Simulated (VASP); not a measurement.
# Density of states of CrPbO₃ by spin

CrPbO₃ (space group Pm3̄m, No. 221); a = 3.861 Å. A PBEsol+U calculation with U = 4 eV on Cr d in VASP (10 × 10 × 10 k-points). The cell was relaxed with PBEsol+U. Zero is the Fermi level. The minority spin is drawn downwards.

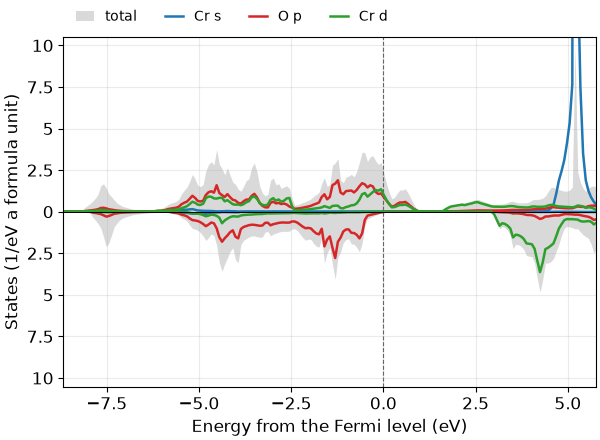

The two spins differ by 2.00 electrons a formula unit: a spin moment of 2.00 μB. Of the few simple magnetic orders tried, parallel moments have the lowest energy. That alone doesn't make CrPbO₃ a ferromagnet, since spirals and orders with longer periods weren't among them. The curves by orbital count only what lies inside spheres round the atoms. Spin–orbit coupling is left out; with Pb in the crystal it would split and shift some of these bands.

Run time: 39 s on 8 MPI ranks of AMD EPYC 7R43 (Zen 3), shared host (VASP, SCF and DOS, PBEsol+U, spin-polarised, CrPbO3, 5 atoms, k-mesh 10×10×10, cutoff 520 eV).
